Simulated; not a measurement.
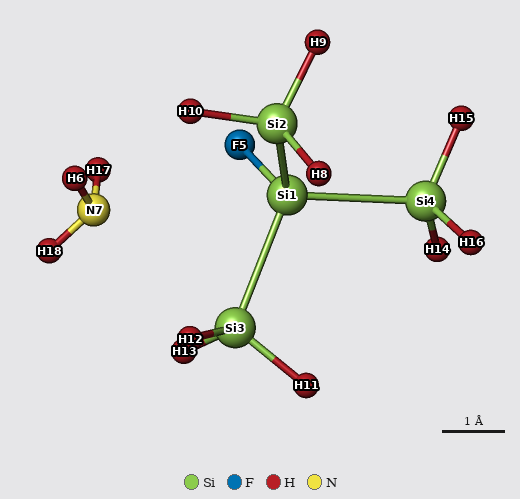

**Figure 1.** The structure (ball-and-stick view, seen at a tilt; atoms are numbered from 1 in the order of the input).

# Single-point calculation of Si4NH12F

The run: single-point calculation of Si4NH12F. Method and program: RKS PBE0-D4/def2-TZVPP.

The geometry is the reactant side of a reaction. The reaction was set up to form Si1–N7 and Si2–H6 and to break Si1–Si2 and H6–N7 (atoms counted from 1 in the order of the input); sticks are drawn by distance alone. The geometry comes from this level: PBE0-D4/def2-TZVP.

The program's output
```
Functional definition: PBE0
  name "PBE0"
  cite "Adamo & Barone, J. Chem. Phys. 110, 6158 (1999) doi:10.1063/1.478522"
  cite "Perdew, Burke & Ernzerhof, Phys. Rev. Lett. 77, 3865 (1996) doi:10.1103/PhysRevLett.77.3865"
  parent pbe
  parameter a = 0.25
  parameter kappa = 0.804
  parameter beta = 0.06672455060314922
  exchange = (1 - a)*pbe_x(kappa = kappa, mu = beta*pi^2/3) + a*exact_x
  correlation = pbe_c(beta = beta)
2183 factors; their error is unknown
mean field evaluation 1: about -35892.8813 eV, gradient 6.1e1 eV
mean field evaluation 2: about -35885.7154 eV, gradient 8.4e1 eV
mean field evaluation 4: about -35899.4443 eV, gradient 3.9e0 eV
mean field evaluation 8: about -35899.4723 eV, gradient 4.7e-2 eV
mean field evaluation 16: about -35899.5476 eV, gradient 2.7e-5 eV
mean field -35899.54760946 eV, -1319.2840410604 hartree, gradient 2.7e-5 eV, S^2 0.000000; 0 other end points of the search recorded, 0 dependent functions left out
reference -35899.54765587 eV, -1319.2840427658 hartree; 42, 42 occupied and 356, 356 virtual orbitals, 2183 factors
Total energy: -35899.98544845 eV, -1319.3001313466 hartree
```

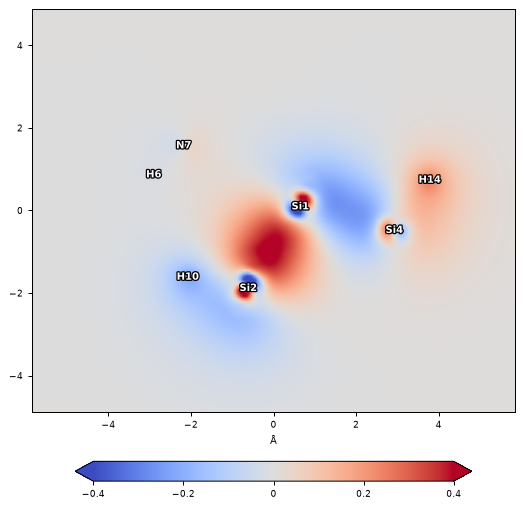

**Figure 2.** The HOMO−1 on the plane of atoms Si2, Si1 and Si4 (values in Å⁻³ᐟ²; the overall sign is arbitrary). Its weight (Hirshfeld) is mainly on Si1 (30 %), Si2 (30 %), Si4 (10 %) and Si3 (10 %). Its energy is −7.63 eV.

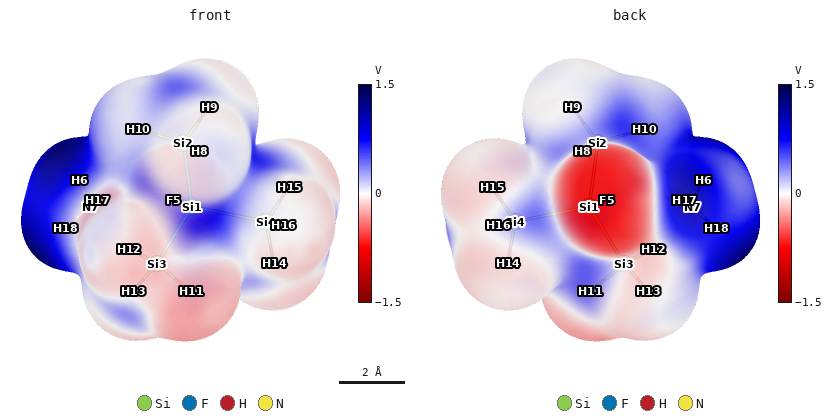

**Figure 3.** The electrostatic potential painted on the density surface at 0.001 e/bohr³, seen face on and from behind; red is negative and blue positive.

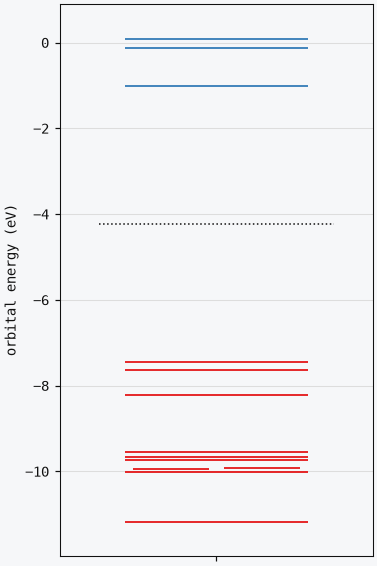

**Figure 4.** Orbital energies near the frontier; the dotted line parts filled from empty levels, and levels within 0.02 eV of each other stand side by side. Highest filled −7.45 eV, lowest empty −1.01 eV, 6.44 eV apart.

This output came from the following input.

The input
```yaml
crystal:
  periodic: [false, false, false]
  atoms:
    - {symbol: Si, position_ang: [-0.057196, 0.052013, 0.671367]}
    - {symbol: Si, position_ang: [2.184829, -0.161596, 0.024782]}
    - {symbol: Si, position_ang: [-1.342661, 0.822952, -1.130374]}
    - {symbol: Si, position_ang: [-0.176020, 1.584059, 2.445028]}
    - {symbol: F, position_ang: [-0.600974, -1.372971, 1.235317]}
    - {symbol: H, position_ang: [0.248895, -2.353418, -2.028919]}
    - {symbol: N, position_ang: [-0.637198, -2.062581, -1.634667]}
    - {symbol: H, position_ang: [2.617413, 1.152899, -0.526003]}
    - {symbol: H, position_ang: [3.067023, -0.505429, 1.173470]}
    - {symbol: H, position_ang: [2.367550, -1.196572, -1.029757]}
    - {symbol: H, position_ang: [-1.678847, 2.257645, -0.871375]}
    - {symbol: H, position_ang: [-0.605296, 0.777999, -2.418158]}
    - {symbol: H, position_ang: [-2.629073, 0.085163, -1.226144]}
    - {symbol: H, position_ang: [-1.584675, 1.820794, 2.863519]}
    - {symbol: H, position_ang: [0.602436, 1.126615, 3.628392]}
    - {symbol: H, position_ang: [0.398723, 2.872785, 1.967634]}
    - {symbol: H, position_ang: [-0.819178, -2.641294, -0.823485]}
    - {symbol: H, position_ang: [-1.355451, -2.259066, -2.320728]}
basis:
  gaussian: {orbitals: def2-TZVPP}
hamiltonian: {xc: pbe0, dispersion: d4}
output: {orbitals: {seedname: orbitals}}
```

Launch command:
```bash
dft run in.yaml --threads 4 --pin off --events-out ev --progress --plain --max-ram 66560MiB --backend cuda --devices 0, --max-vram 37GiB
```

Key numbers

```json
{"quantity": "outcome", "value": "converged"}
{"quantity": "total energy", "value": "−35899.9854 eV"}
{"quantity": "mean-field energy", "value": "−35899.5477 eV"}
{"quantity": "dispersion energy", "value": "−0.4378 eV"}
{"quantity": "SCF solution under orbital rotations", "value": "stable"}
{"quantity": "HOMO", "value": "−7.45 eV"}
{"quantity": "LUMO", "value": "−1.01 eV"}
{"quantity": "hardware", "value": "4 CPU threads and a GPU, shared host"}
{"quantity": "wall time", "value": "3.3 s (CPU time 4.1 s)"}
{"quantity": "peak memory", "value": "0.9 GiB"}
```

Hardware used: one NVIDIA H100 GPU, with 4 threads of AMD EPYC 7R13. The machine and GPU were shared, and the program was a development build.
